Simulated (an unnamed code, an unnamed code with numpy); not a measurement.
# BAs: the band gap under zero-point and thermal motion, part 2 of 3

Wanted: the zero-point renormalisation and temperature dependence of the gap of BAs.

unnamed code; DFT LDA, scalar-relativistic, plane waves, PAW.

So far, gap on the ground-state mesh (eV): step 2 (run at the given cell) 1.13; step 3 (curvature at the band edges) 1.13; step 6 (frozen phonon, amplitude 0.15743 amu½ Å) 0.747.

**9. Phonons, k-mesh 10×10×10, q mesh 2×2×2**

This step: DFT LDA, scalar-relativistic, plane waves, PAW (unnamed code).

Contents of input.yaml:

```yaml
crystal:
  lattice:
    - [0.0, 2.3885, 2.3885]
    - [2.3885, 0.0, 2.3885]
    - [2.3885, 2.3885, 0.0]
  atoms:
    - { symbol: B, position: [0.0, 0.0, 0.0] }
    - { symbol: As, position: [0.75, 0.75, 0.75] }
kpoints:
  mp_grid: { grid: [10, 10, 10] }
hamiltonian:
  xc: lda
scf:
  occupations: { method: fixed }
output:
  eigenvalues: true
phonons:
  method: dfpt
  qmesh: [2, 2, 2]
  temperatures: { t_max: 1000, t_step: 50 }
  qpath:
    path:
      - [[0.0, 0.0, 0.0], [-0.5, -0.5, 0.0], [-0.375, -0.375, 0.25]]
      - [[-0.375, 0.0, 0.375], [0.0, 0.0, 0.0], [0.0, 0.0, 0.5], [-0.5, -0.25, 0.25], [-0.5, -0.5, 0.0]]
    npoints: 10
```

Run with:

```
$ dft run input.yaml --threads 8 --pin off --max-ram 16384MiB --backend cpu --events-out ev --progress --plain --runs-dir out
```

Wall time 21 s (8 threads of Intel Xeon at 2.70GHz, shared host); peak memory 0.7 GiB; 1.8 min of CPU time.

Numbers from this step:

```
free energy                         : -4923.5192 eV
energy per atom                     : -2461.7596 eV
CBM k                               : 0, 0.4, 0.4
ε static absent                     : rigid_motions_undeclared
lowest on path                      : 0 cm⁻¹
zero point energy                   : 0.1601 eV/cell
unstable on mesh                    : no
share imaginary                     : 0
highest frequency                   : 718.5 cm⁻¹
mean frequency                      : 430.4 cm⁻¹
phonon gap                          : 311.7, 615.5 cm⁻¹, widest gap in the spectrum
Debye temperature moment2           : 912 K, from the second moment of the spectrum
log mean frequency                  : 352 cm⁻¹
gap on the ground-state mesh        : 1.129 eV
direct gap on the ground-state mesh : 3.253 eV
```

LO-TO term included. Phonon branches along the path, in cm⁻¹:

```
    point  branch 1  branch 2  branch 3  branch 4  branch 5  branch 6
        Γ         0         0         0       680       680       683
        X       192       192       313       615       615       719
        U       179       242       290       627       636       695
jump to K       179       242       290       627       636       695
        Γ         0         0         0       680       680       683
        L       140       140       303       654       654       690
        W       210       239       282       617       662       675
        X       192       192       313       615       615       719
```

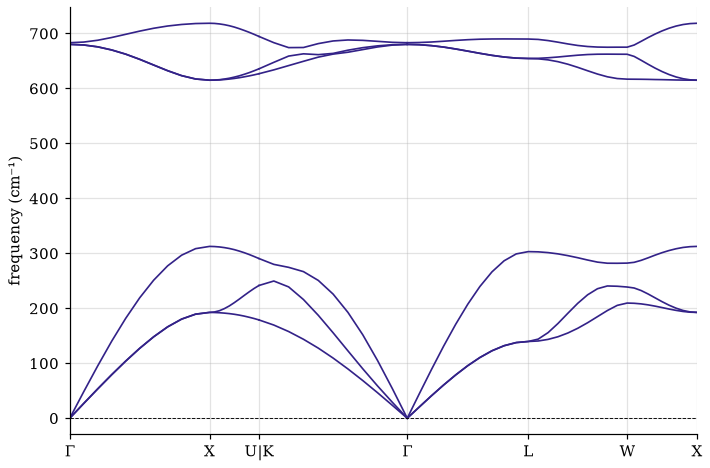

Phonon branches along the path.

The phonon density of states has structure finer than the step of the table below, so its rows give means over 50 cm⁻¹, whole bins alone (the curve runs from 5 to 725 cm⁻¹). Peaks (cm⁻¹: height): 185.0: 0.0198, 285.0: 0.0306, 655.0: 0.0632, 685.0: 0.0430.

Tetrahedra on 22 22 22, mean over bins of 10 cm⁻¹. The phonon density of states by wavenumber; means over each step:

```
wavenumber (cm⁻¹)  phonon density of states (1/cm⁻¹/cell)
               50                                 0.00122
              100                                 0.00550
              150                                  0.0171
              200                                  0.0153
              250                                 0.00906
              300                                  0.0118
              350                                       0
              400                                       0
              450                                       0
              500                                       0
              550                                       0
              600                                 0.00393
              650                                  0.0365
              700                                  0.0196
```

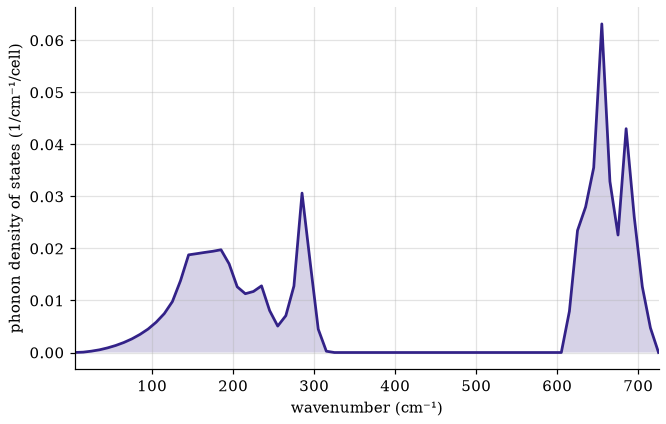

Phonon density of states, plotted against wavenumber.

**10. The crystal at rest, 16 atoms**

System of this step: BAs. Symmetry: F-43m, No. 216, cubic system. Conventional cell: a = 4.777 Å, b = 4.777 Å, c = 4.777 Å, α = 90.00°, β = 90.00°, γ = 90.00°. Nearest to B lie 4 As at 2.07 Å. Nearest to As lie 4 B at 2.07 Å. Farther neighbours are not listed.

Contents of input.yaml:

```yaml
crystal:
  lattice:
    - [0.0, 4.777, 4.777]
    - [4.777, 0.0, 4.777]
    - [4.777, 4.777, 0.0]
  atoms:
    - { symbol: B, position: [0.0, 0.0, 0.0] }
    - { symbol: B, position: [0.5, 0.0, 0.0] }
    - { symbol: B, position: [0.0, 0.5, 0.0] }
    - { symbol: B, position: [0.5, 0.5, 0.0] }
    - { symbol: B, position: [0.0, 0.0, 0.5] }
    - { symbol: B, position: [0.5, 0.0, 0.5] }
    - { symbol: B, position: [0.0, 0.5, 0.5] }
    - { symbol: B, position: [0.5, 0.5, 0.5] }
    - { symbol: As, position: [0.375, 0.375, 0.375] }
    - { symbol: As, position: [0.875, 0.375, 0.375] }
    - { symbol: As, position: [0.375, 0.875, 0.375] }
    - { symbol: As, position: [0.875, 0.875, 0.375] }
    - { symbol: As, position: [0.375, 0.375, 0.875] }
    - { symbol: As, position: [0.875, 0.375, 0.875] }
    - { symbol: As, position: [0.375, 0.875, 0.875] }
    - { symbol: As, position: [0.875, 0.875, 0.875] }
kpoints:
  mp_grid: { grid: [3, 3, 3] }
hamiltonian:
  xc: lda
scf:
  occupations: { method: gaussian, width: 0.01 }
  n_extra_bands: 8
output:
  stress: true
  eigenvalues: true
  eigenstates:
    kpoints:
      - [0.0, 0.0, 0.0]
      - [0.0, 0.800578082, 0.800578082]
      - [0.800578082, 0.0, 0.800578082]
      - [0.800578082, 0.800578082, 0.0]
```

The job ended after 2.8 s (8 threads; peak memory 0.74 GiB).

The run ends at a pressure of -3.90 GPa.

**11. Displaced supercell, sign 1**

All modes are displaced at once by their r.m.s. amplitudes at 0 K with random signs.

input.yaml, the sections that differ from step 10:

```yaml
crystal:
  lattice:
    - [0.0, 4.777, 4.777]
    - [4.777, 0.0, 4.777]
    - [4.777, 4.777, 0.0]
  atoms:
    - { symbol: B, position: [0.0048491962, 0.0043419518, 0.0011068812] }
    - { symbol: B, position: [0.4992171984, -0.0082353166, -0.0022913451] }
    - { symbol: B, position: [-0.0134704816, 0.511279015, 0.021837798] }
    - { symbol: B, position: [0.4919719712, 0.5096358064, 0.0005024552] }
    - { symbol: B, position: [0.0135717249, -0.0106073396, 0.5093875475] }
    - { symbol: B, position: [0.5075695863, -0.0151525619, 0.5044486566] }
    - { symbol: B, position: [0.0042388975, 0.4913552325, 0.5021888818] }
    - { symbol: B, position: [0.4863707984, 0.4991877659, 0.5017647067] }
    - { symbol: As, position: [0.383967756, 0.3804612979, 0.3664534557] }
    - { symbol: As, position: [0.8748391055, 0.3653172779, 0.3808399642] }
    - { symbol: As, position: [0.3733717246, 0.8704197898, 0.3788769379] }
    - { symbol: As, position: [0.8762614489, 0.8736686405, 0.3725766421] }
    - { symbol: As, position: [0.3700963453, 0.3736800186, 0.8750802875] }
    - { symbol: As, position: [0.8710538227, 0.3792854678, 0.8849118041] }
    - { symbol: As, position: [0.3812586915, 0.877863854, 0.8621491356] }
    - { symbol: As, position: [0.8699707994, 0.8819289682, 0.8734925418] }
# kpoints, hamiltonian, scf, output: as in step 10
```

The job ended after 6.3 s (8 threads; peak memory 1 GiB).

Numbers from this step:

* free energy: -39387.3771 eV
* pressure: -3.256 GPa
* energy per atom: -2461.7111 eV

From the run's Fermi level; bands 1 to 72 are filled. Levels at the listed points:

```
    k1      k2      k3  band 70 (eV)  band 71 (eV)  band 72 (eV)  band 73 (eV)  band 74 (eV)  band 75 (eV)
     0       0       0       -0.8398       -0.4804       -0.4555        0.4555        0.5774         0.725
     0  0.8006  0.8006        -1.673        -1.381         -1.33        0.4479         1.403          1.55
0.8006       0  0.8006        -1.666         -1.38        -1.322        0.4508         1.395         1.597
0.8006  0.8006       0         -1.69        -1.372        -1.331        0.4547         1.417         1.554
```

The run ends at a pressure of -3.26 GPa.

**12. Displaced supercell, sign -1**

The mirror configuration, which cancels the odd orders.

input.yaml, the sections that differ from step 11:

```yaml
crystal:
  lattice:
    - [0.0, 4.777, 4.777]
    - [4.777, 0.0, 4.777]
    - [4.777, 4.777, 0.0]
  atoms:
    - { symbol: B, position: [-0.0048491962, -0.0043419518, -0.0011068812] }
    - { symbol: B, position: [0.5007828016, 0.0082353166, 0.0022913451] }
    - { symbol: B, position: [0.0134704816, 0.488720985, -0.021837798] }
    - { symbol: B, position: [0.5080280288, 0.4903641936, -0.0005024552] }
    - { symbol: B, position: [-0.0135717249, 0.0106073396, 0.4906124525] }
    - { symbol: B, position: [0.4924304137, 0.0151525619, 0.4955513434] }
    - { symbol: B, position: [-0.0042388975, 0.5086447675, 0.4978111182] }
    - { symbol: B, position: [0.5136292016, 0.5008122341, 0.4982352933] }
    - { symbol: As, position: [0.366032244, 0.3695387021, 0.3835465443] }
    - { symbol: As, position: [0.8751608945, 0.3846827221, 0.3691600358] }
    - { symbol: As, position: [0.3766282754, 0.8795802102, 0.3711230621] }
    - { symbol: As, position: [0.8737385511, 0.8763313595, 0.3774233579] }
    - { symbol: As, position: [0.3799036547, 0.3763199814, 0.8749197125] }
    - { symbol: As, position: [0.8789461773, 0.3707145322, 0.8650881959] }
    - { symbol: As, position: [0.3687413085, 0.872136146, 0.8878508644] }
    - { symbol: As, position: [0.8800292006, 0.8680710318, 0.8765074582] }
# kpoints, hamiltonian, scf, output: as in step 11
```

Wall time 5.8 s (8 threads); peak memory 1 GiB; 38 s of CPU time.

This step gave:

* free energy: -39387.3710 eV
* pressure: -3.235 GPa
* energy per atom: -2461.7107 eV

From the run's Fermi level; bands 1 to 72 are filled. Levels at the listed points:

| k1 | k2 | k3 | band 70 (eV) | band 71 (eV) | band 72 (eV) | band 73 (eV) | band 74 (eV) | band 75 (eV) |
| --- | --- | --- | --- | --- | --- | --- | --- | --- |
| 0 | 0 | 0 | -0.8156 | -0.7038 | -0.4117 | 0.4117 | 0.5712 | 0.6501 |
| 0 | 0.8006 | 0.8006 | -1.715 | -1.509 | -1.327 | 0.3979 | 1.372 | 1.464 |
| 0.8006 | 0 | 0.8006 | -1.648 | -1.562 | -1.319 | 0.3993 | 1.35 | 1.544 |
| 0.8006 | 0.8006 | 0 | -1.671 | -1.541 | -1.33 | 0.4012 | 1.346 | 1.524 |

The run ends at a pressure of -3.23 GPa.

**13. The gap's renormalisation, supercell 2×2×2, supercell k mesh 3×3×3**

Each thermal configuration displaces all atoms of the supercell along all modes at once, with r.m.s. amplitudes and random signs, and is paired with its mirror image. A pair's edges are averaged and taken against the cell at rest. The pairs give the spread. Only the first pair of displaced runs is shown.

This step: DFT LDA, scalar-relativistic, plane waves, PAW (unnamed code with numpy post-processing).

Numbers from this step:

* gap at rest: 1.126 eV
* modes left out: 0
* atoms: 16
* zero point renormalisation: -78.9 meV
* Fröhlich term left out: -1.1 meV at 0 K: isotropic Froehlich term of the waves longer than the supercell, not in the shifts above

Fixed cell; edges from the mean electrostatic potential; means over the degenerate sets; no Froehlich term for waves longer than the supercell; rows above 0 K are left out, by a rule for cells under 30 atoms. Renormalisation, by row:

```csv
T (K),pairs of lines,gap shift (meV),standard error (meV),valence edge (meV),conduction edge (meV),potential energy (meV/atom),harmonic value (meV/atom),pressure change (GPa)
0,6,-78.9,3.1,34.4,-44.5,39.39,39.33,0.69
```

**14. Phonons, k-mesh 12×12×12, q mesh 3×3×3**

This step: DFT LDA, scalar-relativistic, plane waves, PAW (unnamed code).

System of this step: BAs. The structure is cubic, space group F-43m (No. 216). The conventional cell has a = 4.777 Å, b = 4.777 Å, c = 4.777 Å, α = 90.00°, β = 90.00°, γ = 90.00°. Nearest to B lie 4 As at 2.07 Å. As has 4 B at 2.07 Å nearest. Farther neighbours are not listed.

Contents of input.yaml:

```yaml
crystal:
  lattice:
    - [0.0, 2.3885, 2.3885]
    - [2.3885, 0.0, 2.3885]
    - [2.3885, 2.3885, 0.0]
  atoms:
    - { symbol: B, position: [0.0, 0.0, 0.0] }
    - { symbol: As, position: [0.75, 0.75, 0.75] }
kpoints:
  mp_grid: { grid: [12, 12, 12] }
hamiltonian:
  xc: lda
scf:
  occupations: { method: fixed }
output:
  eigenvalues: true
phonons:
  method: dfpt
  qmesh: [3, 3, 3]
  temperatures: { t_max: 1000, t_step: 50 }
  qpath:
    path:
      - [[0.0, 0.0, 0.0], [-0.5, -0.5, 0.0], [-0.375, -0.375, 0.25]]
      - [[-0.375, 0.0, 0.375], [0.0, 0.0, 0.0], [0.0, 0.0, 0.5], [-0.5, -0.25, 0.25], [-0.5, -0.5, 0.0]]
    npoints: 10
```

The job ended after 41 s (8 threads; peak memory 1.2 GiB).

LO-TO term included. The phonon branches at the labelled points (cm⁻¹):

| point | branch 1 | branch 2 | branch 3 | branch 4 | branch 5 | branch 6 |
| --- | --- | --- | --- | --- | --- | --- |
| Γ | 0 | 0 | 0 | 680 | 680 | 683 |
| X | 190 | 190 | 310 | 602 | 602 | 714 |
| U | 187 | 241 | 283 | 607 | 616 | 698 |
| jump to K | 187 | 241 | 283 | 607 | 616 | 698 |
| Γ | 0 | 0 | 0 | 680 | 680 | 683 |
| L | 140 | 140 | 301 | 650 | 650 | 687 |
| W | 212 | 248 | 265 | 601 | 623 | 692 |
| X | 190 | 190 | 310 | 602 | 602 | 714 |

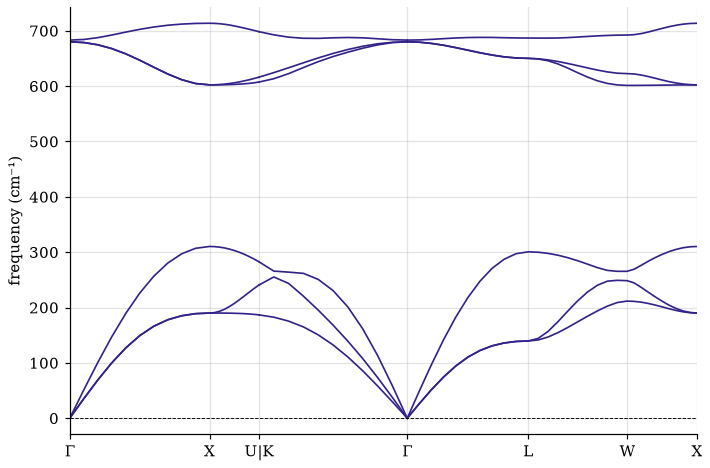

Phonon branches along the path.

The highest branch reaches 714 cm⁻¹ on this path, at X. No branch goes imaginary on this path.

**15. Reference at rest, 54 atoms**

System of this step: BAs. The cell holds 54 atoms: 27 B and 27 As. Cell: a = 10.134 Å, b = 10.134 Å, c = 10.134 Å, α = 60.0°, β = 60.0°, γ = 60.0°. It derives from BAs, repeated 3×3×3.

Contents of input.yaml:

```yaml
crystal:
  lattice:
    - [0.0, 7.1655, 7.1655]
    - [7.1655, 0.0, 7.1655]
    - [7.1655, 7.1655, 0.0]
  atoms:
    - { symbol: B, position: [0.0, 0.0, 0.0] }
    - { symbol: B, position: [0.3333333333, 0.0, 0.0] }
    - { symbol: B, position: [0.6666666667, 0.0, 0.0] }
    - { symbol: B, position: [0.0, 0.3333333333, 0.0] }
    - { symbol: B, position: [0.3333333333, 0.3333333333, 0.0] }
    - { symbol: B, position: [0.6666666667, 0.3333333333, 0.0] }
    - { symbol: B, position: [0.0, 0.6666666667, 0.0] }
    - { symbol: B, position: [0.3333333333, 0.6666666667, 0.0] }
[... 42 atom lines left out ...]
    - { symbol: As, position: [0.9166666667, 0.5833333333, 0.9166666667] }
    - { symbol: As, position: [0.25, 0.9166666667, 0.9166666667] }
    - { symbol: As, position: [0.5833333333, 0.9166666667, 0.9166666667] }
    - { symbol: As, position: [0.9166666667, 0.9166666667, 0.9166666667] }
kpoints:
  mp_grid: { grid: [2, 2, 2] }
hamiltonian:
  xc: lda
scf:
  occupations: { method: gaussian, width: 0.01 }
  n_extra_bands: 13
output:
  stress: true
  eigenvalues: true
  eigenstates:
    kpoints:
      - [0.0, 0.0, 0.0]
      - [0.0, 0.200867123, 0.200867123]
      - [0.200867123, 0.0, 0.200867123]
      - [0.200867123, 0.200867123, 0.0]
```

It took 25 s on 8 threads; peak memory 5.1 GiB; 3 min of CPU time.

The run ends at a pressure of -3.90 GPa.

**16. The gap's renormalisation, supercell 3×3×3, supercell k mesh 2×2×2**

This step: DFT LDA, scalar-relativistic, plane waves, PAW (unnamed code with numpy post-processing).

This step gave:

- atoms: 54
- zero point renormalisation: -92 meV
- Fröhlich term left out: -1 meV at 0 K: isotropic Froehlich term of the waves longer than the supercell, not in the shifts above

Fixed cell; edges from the mean electrostatic potential; means over the degenerate sets; no Froehlich term for waves longer than the supercell. Renormalisation, by row:

| T (K) | pairs of lines | gap shift (meV) | standard error (meV) | valence edge (meV) | conduction edge (meV) | potential energy (meV/atom) | harmonic value (meV/atom) | pressure change (GPa) |
| --- | --- | --- | --- | --- | --- | --- | --- | --- |
| 0 | 4 | -92 | 3.3 | 38.7 | -53.3 | 39.93 | 39.79 | 0.72 |
| 300 | 4 | -103.4 | 5 | 39.8 | -63.6 | 53.49 | 53.51 | 0.81 |
| 600 | 4 | -147.2 | 7.7 | 52.7 | -94.4 | 84.31 | 84.62 | 1.17 |

**17. Another volume, V/V0 0.985**

A slightly different volume, for the modes' and the gap's change with it.

This step: DFT LDA, scalar-relativistic, plane waves, PAW (unnamed code).

System of this step: BAs. The structure is cubic, space group F-43m (No. 216). Conventional cell: a = 4.753 Å, b = 4.753 Å, c = 4.753 Å, α = 90.00°, β = 90.00°, γ = 90.00°. Nearest to B lie 4 As at 2.06 Å. Nearest to As lie 4 B at 2.06 Å. Farther neighbours are not listed.

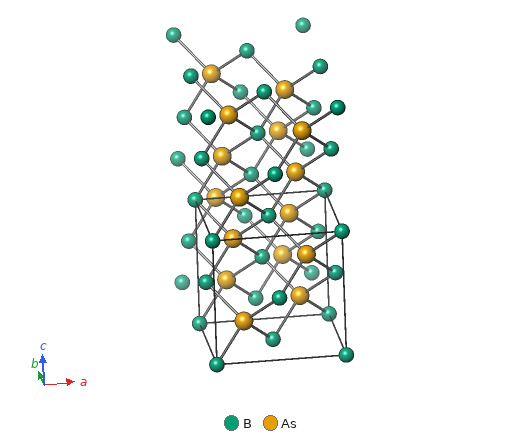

The cell of this step (boron teal, arsenic orange). Bonds to atoms that aren't drawn are left out. 1×2×2 conventional cells are drawn. Some periodic images of atoms are drawn too.

Contents of input.yaml:

```yaml
crystal:
  lattice:
    - [0.0, 2.3764972849, 2.3764972849]
    - [2.3764972849, 0.0, 2.3764972849]
    - [2.3764972849, 2.3764972849, 0.0]
  atoms:
    - { symbol: B, position: [0.0, 0.0, 0.0] }
    - { symbol: As, position: [0.75, 0.75, 0.75] }
kpoints:
  mp_grid: { grid: [12, 12, 12] }
hamiltonian:
  xc: lda
scf:
  occupations: { method: fixed }
output:
  forces: true
  stress: true
  eigenvalues: true
```

Run time: 0.93 s. Hardware: 8 threads; peak memory 0.36 GiB; 3.5 s of CPU time.

This step gave:

| Property | Result |
| --- | --- |
| free energy | -4923.5270 eV |
| pressure | -1.885 GPa |
| energy per atom | -2461.7635 eV |
| volume per atom | 13.42 Å³ |
| gap on the ground-state mesh | 1.122 eV |
| direct gap on the ground-state mesh | 3.273 eV |

The run ends at a pressure of -1.89 GPa.

**18. Band edges at this volume, V/V0 0.985**

input.yaml, the sections that differ from step 17:

```yaml
scf:
  occupations: { method: gaussian, width: 0.01 }
  n_extra_bands: 8
output:
  eigenvalues: true
  eigenstates: { kpoints: [[0.0, 0.0, 0.0], [0.0, 0.400289041, 0.400289041]] }
checkpoint:
  read: start.run
  write: ck
  compress: false
  write_wavefunctions: false
  write_every: 100000
# crystal, kpoints, hamiltonian: as in step 17
```

It took 1.2 s on 8 threads; peak memory 0.38 GiB; 5.2 s of CPU time.

From the run's Fermi level; bands 1 to 9 are filled. Levels at the listed points:

```
k1      k2      k3  band 7 (eV)  band 8 (eV)  band 9 (eV)  band 10 (eV)  band 11 (eV)  band 12 (eV)
 0       0       0      -0.5612      -0.5612      -0.5612         2.712         2.712         2.712
 0  0.4003  0.4003       -7.869       -4.466       -4.466        0.5552         1.628         9.876
```

**19. Phonons, k-mesh 12×12×12, q mesh 3×3×3 (run 2)**

input.yaml, the sections that differ from step 18:

```yaml
scf:
  occupations: { method: fixed }
output:
  eigenvalues: true
phonons:
  method: dfpt
  qmesh: [3, 3, 3]
  temperatures: { t_max: 1000, t_step: 50 }
  qpath:
    path:
      - [[0.0, 0.0, 0.0], [-0.5, -0.5, 0.0], [-0.375, -0.375, 0.25]]
      - [[-0.375, 0.0, 0.375], [0.0, 0.0, 0.0], [0.0, 0.0, 0.5], [-0.5, -0.25, 0.25], [-0.5, -0.5, 0.0]]
    npoints: 10
# crystal, kpoints, hamiltonian: as in step 18
# checkpoint: removed
```

Elapsed: 51 s, on 8 threads; peak memory 1.2 GiB; 4.9 min of CPU time.

(Part 2 of 3 ends here.)

[Launcher and loader lines and one remark on files are left out of these logs.]

[Logs are printed without paths, hosts, clocks, repeated set-up lines and the standing remarks that a program may print on its own settings, such as how far it seeks lower states.]

[Hosts, paths, dates, database ids (printed as entryN), source tags and the programs' standing remarks are cut or masked in the printed files.]
